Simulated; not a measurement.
# W_C in C (Fd-3m), charge 0

Wanted: the geometry of W_C at charge 0 in C (Fd-3m), and the states that it brings. We take a cell of 128 host atoms with 1 C taken out and 1 W put in.

Main program and level: unnamed code; plane-wave PAW DFT, PBEsol; relaxation and single points of a defect supercell.

### 1. The structure

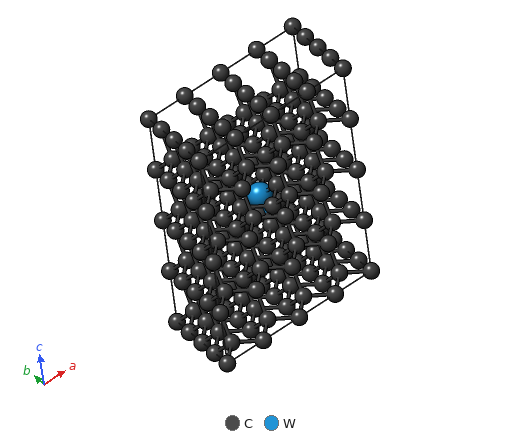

The starting structure, seen slightly off an axis (carbon dark grey, tungsten blue). Bonds to atoms that aren't drawn are left out. Some periodic images of atoms are drawn too.

The cell holds 128 atoms: 127 C and 1 W. Its edges and angles: a = 10.052 Å, b = 10.052 Å, c = 10.052 Å, α = 60.0°, β = 60.0°, γ = 60.0°. It derives from C (space group Fd-3m). Nearest the centre at fractional (0.500, 0.500, 0.500): W85 at 0.00 Å, C86 at 1.54 Å, C54 at 1.54 Å, C78 at 1.54 Å, C84 at 1.54 Å, C53 at 2.51 Å, C55 at 2.51 Å, C83 at 2.51 Å.

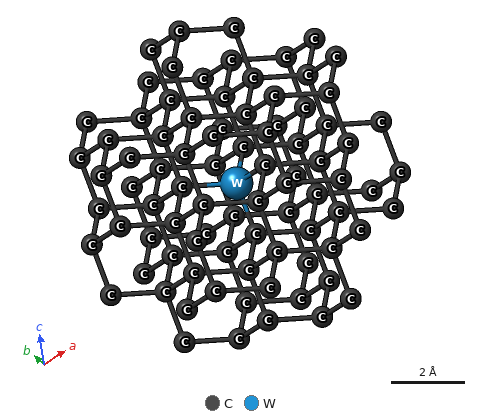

The atoms within 5 Å of the centre.

Screening for the image-charge correction: ε∞ = 5.87, ε0 = 5.87, from a response run on this crystal (DFPT, PBEsol) at that run's own cell.

The cell's shortest repeat is 10.1 Å.

Spin is on, and the cell's moment is fixed at 2 μB.

### 2. Relaxation, PBEsol

Random displacements of about 0.05 Å break the site symmetry at the start, so that the relaxation can reach a distorted minimum if there is one. Forces are taken at one point at (¼, ¼, ¼). The moment is locked at 2 μB to get this spin state; other moments, where tried, are runs of their own.

Input file q0_M2.relax/input.yaml:

```yaml
crystal:
  lattice:
    - [0.0, 1.77688093, 1.77688093]
    - [1.77688093, 0.0, 1.77688093]
    - [1.77688093, 1.77688093, 0.0]
  atoms:
    - { symbol: C, position: [0.0, 0.0, 0.0] }
    - { symbol: C, position: [0.25, 0.25, 0.25] }
  supercell: [4, 4, 4]
  defects: [{ substitution: { at: 84, symbol: W } }]
basis:
  ecutwfc: 420
  xc_grid: 2
hamiltonian:
  xc: pbesol
  pseudopotentials: { kind: paw, paw: { folder: soft_1 }, xc_functional: pbe }
kpoints:
  mp_grid: { grid: [1, 1, 1], shift: [0.25, 0.25, 0.25] }
magnetization:
  spin_polarized: true
  initial_magnetization: 2
  spin_locking: { lock_magnetization: hard }
scf:
  occupations: { method: fixed }
  max_iter: 100
output:
  forces: true
  charged_corrections: { epsilon: 5.87, static_epsilon: 5.87 }
relax:
  f_tol: 0.02
  max_steps: 80
  random_displacement: { amplitude: 0.05, seed: 2001 }
checkpoint:
  write: "../q0_M2.relax.run"
  compress: false
  write_wavefunctions: true
  write_every: 100000
```

Started as:

```sh
> dft run input.yaml --threads 4 --pin off --max-ram 7536MiB --backend cpu --events-out ev --progress --plain --runs-dir out
```

Numbers of over 12 decimals in the logs are rounded to 6 here.

The log of the run:

```text
[... repeated set-up lines and file paths are left out, and long positions are rounded to six places ...]
Engine: dft, aarch64-unknown-linux-gnu
Pseudopotentials: kind: paw
Pseudopotential: C, paw, valence charge 4, recommended cutoff 420 eV (normal), soft_1/C.paw
Pseudopotential: W, paw, valence charge 14, recommended cutoff 420 eV (normal), soft_1/W.paw
Functional definition: PBEsol
  exchange = pbesol_x
  correlation = pbesol_c
Crystal: 128 atoms, lattice volume = 718.100 Å³
Basis set: ecut = 420 eV, 14163 PW (Γ), exchange–correlation on 144×144×144 points (8 copies of the dense FFT grid, shifted against one another)
Bands: 390, of which v1, the nominal top of the filled ones, is band 261 counted from 1 (260 counted from 0)
Symmetry: 1 space group operations
k-points: 1
Non-local potential: C, projectors of the file, l = 0: 2, l = 1: 2, l = 2: 1
Non-local potential: W, projectors of the file, l = 0: 3, l = 1: 2, l = 2: 2, l = 3: 1
PAW form: soft (Blöchl's): semilocal exchange-correlation on the pseudo side does not see the compensation charge
PAW frozen core: C, regenerated for the run's functional, and the local potential with it (the file was generated under x = pbe(κ = 0.804, μ = 0.219515), c = pbe(β = 0.066725))
PAW frozen core: W, regenerated for the run's functional, and the local potential with it (the file was generated under x = pbe(κ = 0.804, μ = 0.219515), c = pbe(β = 0.066725))
PAW one-centre angular grid: C, 110 points (default); XC on 64 Gauss nodes
PAW one-centre angular grid: W, 590 points (default); XC on 64 Gauss nodes
Initial density: superposition of atomic densities (chi_scale 0.1, normalization cell)
Starting moments: Σ|m| = 2 μB on 128 of 128 sites
Initial wavefunctions: pseudopotential atomic-orbital guess
Functional: x = pbesol(κ = 0.804, μ = 0.123457), c = pbesol(β = 0.046)
SCF iter   1: F=—  HF=-41586.939436 eV  |F-HF|=—  |Δ(HF+E_count)|=         —  Δρ=7.33e-2 (↑7.33e-2 ↓7.31e-2)  dr2=1.15e2  dr2_m=3.58e-1  M=2.000 μB ∫|m|=2.005 μB  β_m=0.30  ethr=3.10e-3  ⟨swp⟩=4.0  Hψ=2638  notcnv=0  defer=238
preconditioner: auto → Resta (q_TF=auto, 2.587 Å⁻¹)  ε∞=4.4  [insulator: Δε(μ)=0.620 eV  Ē_g=17.128 eV  n_scr=180 (ndim 8)  ℏωp=31.4 eV  f_vac=0.000  ε∞_Penn≈4.4]
spin=Collinear: Resta preconditioning applied to the charge; magnetization (m = ρ↑ − ρ↓) channel mixes plain (no charge-response kernel on spin).
SCF iter   2: F=—  HF=-41566.005469 eV  |F-HF|=—  |Δ(HF+E_count)|=    2.09e1  Δρ=5.25e-2 (↑5.25e-2 ↓5.25e-2)  dr2=5.81e1  dr2_m=1.90e-1  M=2.000 μB ∫|m|=2.013 μB  β_m=0.65  ethr=3.10e-3  ⟨swp⟩=3.5  Hψ=1327  notcnv=0  defer=247
SCF iter   3: F=—  HF=-41543.903221 eV  |F-HF|=—  |Δ(HF+E_count)|=    2.21e1  Δρ=4.71e-3 (↑4.66e-3 ↓4.71e-3)  dr2=4.04e-1  dr2_m=6.63e-4  M=2.000 μB ∫|m|=2.141 μB  β_m=0.70  ethr=3.10e-3  ⟨swp⟩=3.0  Hψ=1206  notcnv=0  defer=251
SCF iter   4: F=—  HF=-41543.959882 eV  |F-HF|=—  |Δ(HF+E_count)|=   5.67e-2  Δρ=1.72e-3 (↑1.72e-3 ↓1.71e-3)  dr2=3.82e-2  dr2_m=1.19e-4  M=2.000 μB ∫|m|=2.163 μB  β_m=0.85  ethr=7.74e-5  ⟨swp⟩=2.5  Hψ=1201  notcnv=0  defer=253
SCF iter   5: F=—  HF=-41543.991351 eV  |F-HF|=—  |Δ(HF+E_count)|=   3.15e-2  Δρ=2.61e-4 (↑2.54e-4 ↓2.61e-4)  dr2=1.71e-3  dr2_m=1.56e-6  M=2.000 μB ∫|m|=2.171 μB  β_m=0.82  ethr=7.32e-6  ⟨swp⟩=3.5  Hψ=1010  notcnv=0  defer=254
SCF iter   6: F=—  HF=-41543.990682 eV  |F-HF|=—  |Δ(HF+E_count)|=   6.70e-4  Δρ=6.01e-5 (↑5.89e-5 ↓6.01e-5)  dr2=6.40e-5  dr2_m=1.99e-7  M=2.000 μB ∫|m|=2.172 μB  β_m=0.85  ethr=3.27e-7  ⟨swp⟩=2.0  Hψ=1169  notcnv=0  defer=251
SCF iter   7: F=-41543.990711 eV  HF=-41543.990713 eV  |F-HF|=1.80e-6  |Δ(HF+E_count)|=   3.12e-5  Δρ=1.56e-5 (↑1.52e-5 ↓1.56e-5)  dr2=5.00e-6  dr2_m=2.76e-8  M=2.000 μB ∫|m|=2.173 μB  ethr=1.92e-9  ⟨swp⟩=4.0  Hψ=1923  notcnv=0
SCF 1 converged in 7 iterations: F = -41543.990711 eV  dr2 = 5.00e-6
  greatest PAW one-centre occupation: 1.002 electrons in one spin orbital (limit 2), on the W atom at site 84 (counted from 0), in its partial waves of l = 1
relax step   1: F+E_penalty+E_count = -41543.99071101 eV  Δ(F+E_penalty+E_count) = +0.000e0 eV  max|allowed force component| = 1.863e1 eV/Å  Δτ_max = 0.0000 Å  (7 SCF iters, dr2 threshold 1.00e-5 eV, accepted)
[... the SCF cycles and remarks between the steps are left out from here to the last step ...]
relax step   2: F+E_penalty+E_count = -41562.78745245 eV  Δ(F+E_penalty+E_count) = -1.880e1 eV  max|allowed force component| = 5.967e0 eV/Å  Δτ_max = 0.1983 Å  (6 SCF iters, dr2 threshold 1.00e-4 eV, accepted)
relax step   3: F+E_penalty+E_count = -41566.97254039 eV  Δ(F+E_penalty+E_count) = -4.185e0 eV  max|allowed force component| = 2.299e-1 eV/Å  Δτ_max = 0.1609 Å  (6 SCF iters, dr2 threshold 1.00e-4 eV, accepted)
relax step   4: F+E_penalty+E_count = -41566.99318016 eV  Δ(F+E_penalty+E_count) = -2.064e-2 eV  max|allowed force component| = 1.320e-1 eV/Å  Δτ_max = 0.0090 Å  (5 SCF iters, dr2 threshold 3.30e-6 eV, accepted)
relax step   5: F+E_penalty+E_count = -41566.95295077 eV  Δ(F+E_penalty+E_count) = +4.023e-2 eV  max|allowed force component| = 6.374e-1 eV/Å  Δτ_max = 0.0619 Å  (6 SCF iters, dr2 threshold 1.09e-6 eV, rejected (line search))
SCF iter   1: F=—  HF=-41566.993464 eV  |F-HF|=—  |Δ(HF+E_count)|=         —  Δρ=1.92e-3 (↑1.67e-3 ↓1.92e-3)  dr2=2.93e-2  dr2_m=9.02e-3  M=2.000 μB ∫|m|=2.172 μB  β_m=0.30  ethr=5.35e-5  ⟨swp⟩=6.0  Hψ=1505  notcnv=0  defer=254
SCF iter   2: F=—  HF=-41566.993162 eV  |F-HF|=—  |Δ(HF+E_count)|=   3.02e-4  Δρ=1.35e-3 (↑1.18e-3 ↓1.35e-3)  dr2=1.19e-2  dr2_m=4.85e-3  M=2.000 μB ∫|m|=2.172 μB  β_m=0.61  ethr=5.61e-6  ⟨swp⟩=2.0  Hψ=826  notcnv=0  defer=254
SCF iter   3: F=—  HF=-41566.995372 eV  |F-HF|=—  |Δ(HF+E_count)|=   2.21e-3  Δρ=1.84e-4 (↑1.78e-4 ↓1.84e-4)  dr2=1.53e-4  dr2_m=1.26e-4  M=2.000 μB ∫|m|=2.173 μB  β_m=0.67  ethr=2.27e-6  ⟨swp⟩=3.0  Hψ=1067  notcnv=0  defer=253
SCF iter   4: F=—  HF=-41566.995558 eV  |F-HF|=—  |Δ(HF+E_count)|=   1.86e-4  Δρ=3.13e-5 (↑3.13e-5 ↓2.84e-5)  dr2=8.21e-6  dr2_m=3.04e-6  M=2.000 μB ∫|m|=2.173 μB  β_m=0.73  ethr=2.94e-8  ⟨swp⟩=3.0  Hψ=1071  notcnv=0  defer=247
SCF iter   5: F=—  HF=-41566.994850 eV  |F-HF|=—  |Δ(HF+E_count)|=   7.08e-4  Δρ=8.06e-6 (↑7.05e-6 ↓8.06e-6)  dr2=6.46e-7  dr2_m=1.42e-7  M=2.000 μB ∫|m|=2.172 μB  β_m=0.79  ethr=1.57e-9  ⟨swp⟩=3.0  Hψ=1060  notcnv=0  defer=244
iter 6 did not close the SCF: its close was put off for a magnetic moment that had not settled (scf_convergence_deferred on its scf_iter line)
SCF iter   6: F=-41566.994850 eV  HF=-41566.994850 eV  |F-HF|=9.97e-9  |Δ(HF+E_count)|=   2.55e-7  Δρ=1.91e-6 (↑1.91e-6 ↓1.85e-6)  dr2=5.33e-8  dr2_m=7.81e-9  M=2.000 μB ∫|m|=2.172 μB  β_m=0.82  ethr=1.92e-11  ⟨swp⟩=4.5  Hψ=1939  notcnv=0
SCF iter   7: F=-41566.994850 eV  HF=-41566.994850 eV  |F-HF|=5.38e-10  |Δ(HF+E_count)|=   1.18e-8  Δρ=4.58e-7 (↑4.14e-7 ↓4.58e-7)  dr2=2.99e-9  dr2_m=4.74e-10  M=2.000 μB ∫|m|=2.172 μB  ethr=1.02e-11  ⟨swp⟩=1.0  Hψ=1856  notcnv=0
SCF 6 converged in 7 iterations: F = -41566.994850 eV  dr2 = 2.99e-9
relax step   6: F+E_penalty+E_count = -41566.99485029 eV  Δ(F+E_penalty+E_count) = -1.670e-3 eV  max|allowed force component| = 7.631e-3 eV/Å  Δτ_max = 0.0099 Å  (7 SCF iters, accepted)
NSCF: frozen V_eff on 1 k-points
the band table was solved once a step of the walk had ended and its energy, with any forces and stress, was formed, with the checks that follow a solve (3675 applications of the Hamiltonian). They found nothing against the state; [...]
SCF converged after 7 iterations
Stability checked in part: among states of this total moment the steps that led to this state did not find it unstable. No probe was made; neither looks for a lower state of another moment (fixed_total_moment; see scf.lower_state_search)
Magnetization: 2.0000 μB (262.0000 up, 260.0000 down)
Absolute magnetization: 2.1739 μB (∫|ρ↑−ρ↓|, with the PAW one-centre terms)
Spin contamination: 0.0053 ħ² per cell (⟨S²⟩ above its minimum at these occupations)
Per-site moments (μB) at R_I (Å): [(-3.6916077306353656e-6, 0.634204), (-6.127812482173803e-5, 0.633977), (6.282482059376057e-5, 0.633689), [... 125 left out ...]
Free energy (F): -41566.994850 eV
Harris-Foulkes:  -41566.994850 eV  (|F-HF|=5.38e-10)
Internal energy: -41566.994850 eV  (E = F + TS)
E sigma→0 (E₀):  -41566.994850 eV
Fermi energy:    15.446469 (↑ 15.446469, ↓ 13.717061) eV
--- Per-component energies (eV) ---
  E_band       = 2277.907909
  E_kinetic    = 11940.740307
  E_local      = -7749.665170  (includes V_loc(G=0)·N_el)
  E_nonlocal   = 2905.179661
  E_hartree    = 2036.783655
  E_xc         = -6312.924203
  E_vxc        = -7723.878623  (∫ρ·V_xc dr)
  E_paw        = -20662.577058  (= ΣΔE_a)
  E_vpaw       = -1168.039089  (= ΣTr[D̂ρ^β])
  E_aug_tail   = 0.002753  (compensation charges beyond the density's cutoff)
  E_ewald      = -23727.436415
  E_core_change = 2.901620  (= ΣΔE_core)
  E_smearing   = -0.000000  (= −TS)
  E_closure    = 0.000000  (closes the sum)
  Σ components = -41566.994850   (vs F -41566.994850, Δ=0.00e0)
--- Forces (eV/Å), atoms counted from 1 ---
  atom   1  C      0.00144381    -0.00022586    -0.00135947
  atom   2  C     -0.00307595    -0.00117567     0.00030332
  [... 50 atoms left out ...]
  atom  53  C     -0.00115223    -0.00062361    -0.00029854
  atom  54  C      0.00395039     0.00019682     0.00431117
  atom  55  C      0.00059476     0.00504797     0.00121733
  [... 5 atoms left out ...]
  atom  61  C      0.00195594     0.00136618     0.00238084
  [... 16 atoms left out ...]
  atom  78  C      0.00220429    -0.00104681    -0.00071237
  atom  79  C      0.00131691     0.00396008    -0.00397831
  [... 4 atoms left out ...]
  atom  84  C      0.00177794     0.00257920     0.00475551
  atom  85  W     -0.00763040    -0.00666479    -0.00680740
  atom  86  C      0.00024544     0.00628550     0.00003289
  atom  87  C     -0.00081964    -0.00102558    -0.00266031
  [... 41 atoms left out ...]
  max |Σ_I F_I| component: 1.35e-5 eV/Å
--- Band table (eV) ---
  k-point 0 ↑: bands = ["-57.6576", "-22.6486", "-22.6235", "-22.6234", [... 382 left out ...] "24.7571", "24.7922", "24.8420", "24.8421"]
  k-point 0 ↓: bands = ["-57.0603", "-21.8414", "-21.8413", "-21.8243", [... 382 left out ...] "24.7673", "24.8131", "24.8571", "24.8571"]
--- Relaxed structure (6 steps of the walk, 5 accepted, 0 SCFs on fresh bases) ---
  F+E_penalty+E_count = -41566.99485029 eV   max|allowed force component| = 7.631e-3 eV/Å
  atoms:
    - { symbol: C, position: [0.000249, -0.000542, 9.49896411758811e-5] }
    - { symbol: C, position: [0.062772, 0.061984, 0.062637] }
    [... 50 atoms left out ...]
    - { symbol: C, position: [0.242494, 0.500703, 0.501348] }
    - { symbol: C, position: [0.273038, 0.575487, 0.576155] }
    - { symbol: C, position: [0.243002, 0.500518, 0.755344] }
    [... 5 atoms left out ...]
    - { symbol: C, position: [0.243024, 0.754684, 0.501157] }
    [... 16 atoms left out ...]
    - { symbol: C, position: [0.576315, 0.272241, 0.576145] }
    - { symbol: C, position: [0.501308, 0.242239, 0.755330] }
    [... 4 atoms left out ...]
    - { symbol: C, position: [0.576293, 0.575487, 0.272905] }
    - { symbol: W, position: [0.499341, 0.498546, 0.499211] }
    - { symbol: C, position: [0.575189, 0.574421, 0.575042] }
    - { symbol: C, position: [0.501540, 0.500753, 0.754946] }
    [... 41 atoms left out ...]
```

It took 2.6 min on 4 threads of Arm Neoverse V2, shared host; peak memory 3.3 GiB.

Relaxation path:

```csv
step,energy less that of the first step (eV),largest force component (eV/Å)
1,0.0000,18.6296
2,-18.7967,5.9672
3,-22.9818,0.2299
4,-23.0025,0.1320
5,-22.9622,0.6374
6,-23.0041,0.0076
```

Relaxation step 5 was tried and not accepted.

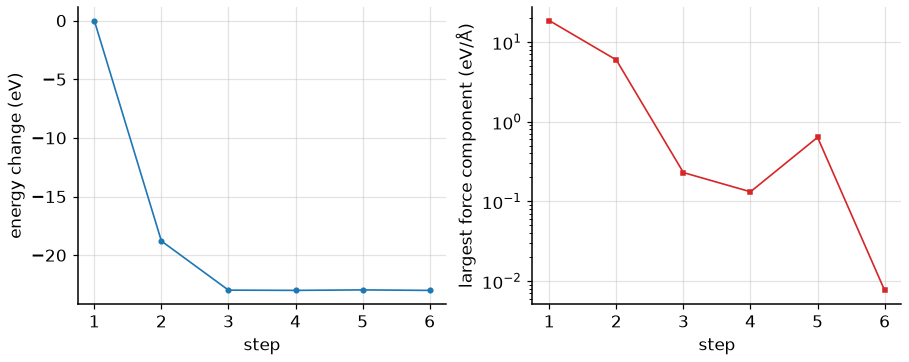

Energy and largest force along the relaxation.

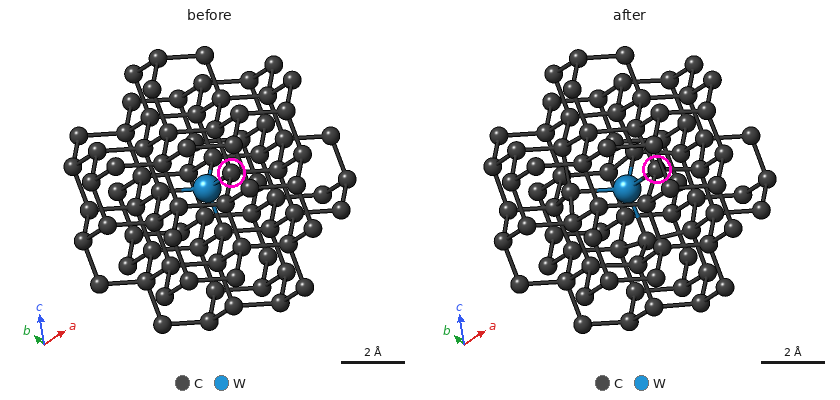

Before and after: the atoms that start within 5 Å of the centre. C78, which moves most, is ringed if it is among them.

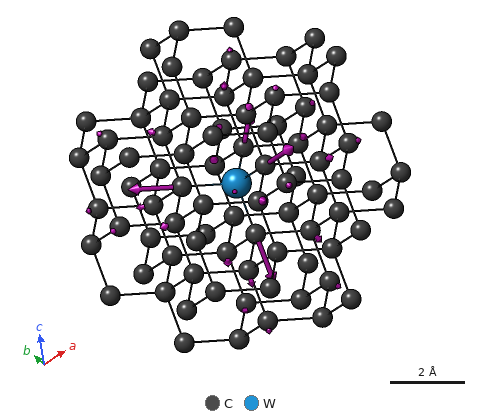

Displacements in the relaxation from the typed sites near the centre, exaggerated, the mean shift taken out; the longest in the cell stands for 0.33 Å.

The atoms that moved most (Å, from the sites as typed, ahead of the random displacement, the mean shift of all atoms taken out):

```csv
atom,dx,dy,dz,length
C78,-0.186,0.192,-0.186,0.326
C54,0.192,-0.186,-0.186,0.326
C84,-0.186,-0.186,0.192,0.326
C86,0.177,0.177,0.177,0.306
C83,-0.047,-0.046,0.018,0.068
C53,0.017,-0.046,-0.046,0.068
C77,-0.047,0.017,-0.046,0.068
C109,-0.044,0.045,-0.014,0.064
```

The largest force component ends at 0.0076 eV/Å, within the tolerance of 0.02 eV/Å. The energy fell by 23.00 eV, counted from the randomly displaced start.

Neighbours of W85 at the end:

```csv
atom,distance (Å)
C54,1.857
C78,1.857
C84,1.857
C86,1.868
C77,2.560
C53,2.560
C83,2.560
C79,2.575
C91,2.576
C61,2.576
C55,2.576
C115,2.576
C109,2.576
C87,2.593
C117,2.593
C93,2.593
```

[end of part 1 of 2]

[Logs are printed without paths, hosts, clocks, repeated set-up lines and the standing remarks that a program may print on its own settings, such as how far it seeks lower states.]

[Hosts, paths, dates, database ids (printed as entryN), source tags and the programs' standing remarks are cut or masked in the printed files.]

[A defect's name tells the site on which it was built; relaxed atoms can leave that site.]

[For some hosts the program warned that the k-mesh of the response run may be too coarse for force constants and the static dielectric constant; such warnings are not shown here.]
